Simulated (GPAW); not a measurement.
A computed S K-edge spectrum of one site in a crystal of Nb, P and S, with its zero at a photon energy of about 2457.0 eV (raw 2473.8 eV, less 16.8 eV of added terms; LDA puts this hole about 9 eV below PBE, itself good to a few eV). Method: GPAW, LDA, excited-electron core hole (neutral cell) in a small cell, dipole transitions, broadening that rises with energy.

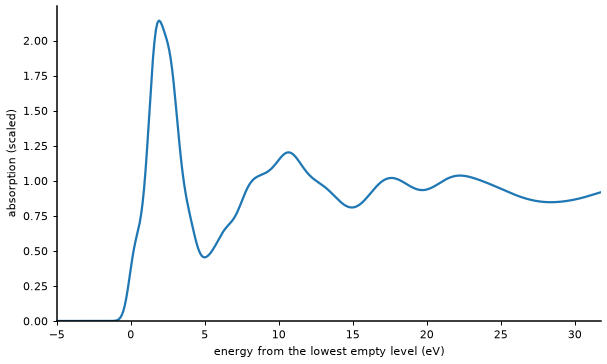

Energy from the lowest empty level; intensity scaled to a mean of 1 over the first 20 eV.

What surroundings does the absorber have?

A K edge sees empty p states; the first features are S p mixed into the empty d states of the Nb neighbours, and the broad ones above probably into the cations' higher empty bands. It is atom 3 of NbPS (Immm), with 2 Nb at 2.59 Å and 2 Nb at 2.61 Å (distorted tetrahedral, site symmetry mm2). Its main maxima below 24 eV lie at 1.9 eV (2.14), 10.7 eV (1.20), 17.6 eV (1.02) and 22.2 eV (1.04). A near-edge spectrum doesn't fix the structure by itself; it is matched against candidates. The unit cell's mesh shows no gap over 0.35 eV. That is right for a metallic compound; for a small-gap or correlated insulator it would be the fault of the functional or of the assumed magnetic order, and the hole would be screened too well. The holes are only 5.8 Å apart, so the shape is probably not converged with cell size; no larger cell was run here. The mesh is coarse (0.31 Å⁻¹ between points), so small maxima may be mesh ripples. The structure is a published determination, not relaxed.

Run times and hardware (GPAW, LDA, NbPS, cutoff 430 eV), all on 4 MPI ranks of AMD EPYC 9R14 (Zen 4), shared host:

| run | atoms | k-mesh | spectrum's k-mesh | empty bands | core hole | wall time |
| --- | --- | --- | --- | --- | --- | --- |
| SCF | 6 | 9×9×9 | – | – | – | 50 s |
| core-level spectrum | 12 | 3×3×3 | 4×4×4 | 138 | XCH | 61 s |

[Hosts, paths, dates, database ids (printed as entryN), source tags and the programs' standing remarks are cut or masked in the printed files.]

[Lists of maxima count a maximum above −3 eV only where it reaches 4 % of the highest in the window and stands out from its surroundings by 2 % of it (1.5 % where it reaches 55 %); shoulders and weaker maxima are passed over, and of the rest the first, up to two pre-edge ones and the few strongest are named.]
